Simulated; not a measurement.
Run report: NH₃, single-point calculation

- system: NH₃
- method: RHF-CCSD(T), frozen core/def2-TZVPP

The geometry comes from this level: PBE0-D4/def2-TZVP.

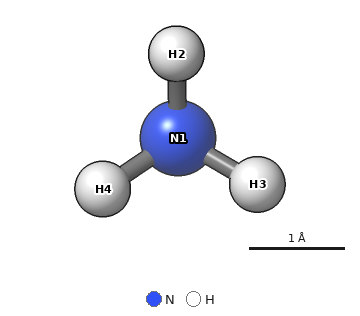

Figure 1. The input geometry (ball-and-stick view, seen on its broad side; atoms are numbered from 1 in the order of the input). Bond lengths as drawn: H–N 1.01 Å.

## Input
```yaml
crystal:
  periodic: [false, false, false]
  atoms:
    - {symbol: N, position_ang: [0.595379, 0.749434, -0.530110]}
    - {symbol: H, position_ang: [0.275409, 1.398802, -1.238120]}
    - {symbol: H, position_ang: [1.346559, 0.208614, -0.940691]}
    - {symbol: H, position_ang: [0.999777, 1.300190, 0.217192]}
basis:
  gaussian: {orbitals: def2-TZVPP}
correlation: {method: ccsd_t}
```

Run as:
```bash
dft run in.yaml --threads 4 --pin off --events-out ev --progress --plain --max-ram 9574MiB
```

## Log
```
Functional definition: HF
  name "HF"
  cite "Fock, Z. Phys. 61, 126 (1930) doi:10.1007/BF01340294"
  parent pbe
  exchange = exact_x
  correlation = 0
416 factors; integrals over basis functions are off by at most 1.1e-3 eV
mean field evaluation 1: about -1528.0775 eV, gradient 3.0e1 eV
mean field evaluation 2: about -1528.0758 eV, gradient 3.0e1 eV
mean field evaluation 4: about -1529.8416 eV, gradient 1.6e0 eV
mean field evaluation 8: about -1529.8525 eV, gradient 5.6e-4 eV
mean field evaluation 16: about -1529.8520 eV, gradient 2.9e-1 eV
mean field -1529.85247834 eV, -56.2210416078 hartree, gradient 4.0e-6 eV, S^2 0.000000; 0 other end points of the search recorded, 0 dependent functions left out
1 core orbitals not correlated: weight in the atoms' cores, before any rotation towards them, 1.000 or more for the frozen orbitals, at most 0.000 for the correlated occupied ones
reference -1529.85247834 eV, -56.2210416078 hartree; 4, 4 occupied and 68, 68 virtual orbitals, 416 factors
second order -6.38831013 eV of doubles, -0.00000000 eV of singles
cycle   1  -6.57736028 eV  change   -1.9e-1 eV  update   3.9e-2
cycle   2  -6.71060199 eV  change   -1.3e-1 eV  update   1.1e-2
cycle   3  -6.72865429 eV  change   -1.8e-2 eV  update   3.8e-3
cycle   4  -6.72909532 eV  change   -4.4e-4 eV  update   8.5e-4
cycle   5  -6.72925913 eV  change   -1.6e-4 eV  update   2.5e-4
cycle   6  -6.72926901 eV  change   -9.9e-6 eV  update   9.2e-5
cycle   7  -6.72927090 eV  change   -1.9e-6 eV  update   3.8e-5
cycle   8  -6.72926186 eV  change    9.0e-6 eV  update   9.4e-6
cycle   9  -6.72925859 eV  change    3.3e-6 eV  update   2.3e-6
perturbative correction -0.20702396 eV, -0.0076079903 hartree
Total energy: -1536.78876090 eV, -56.4759452901 hartree
```

## Results in brief

| quantity | value |
| --- | --- |
| outcome | converged |
| total energy | −1536.7888 eV |
| mean-field energy | −1529.8525 eV |
| CCSD correlation | −6.7293 eV |
| (T) correction | −0.2070 eV |
| T1 diagnostic | 0.006 |
| SCF solution under orbital rotations | stable |
| hardware | 4 threads of Arm Neoverse V1, 23 GiB of memory available, shared host |
| peak memory | 0.42 GiB |
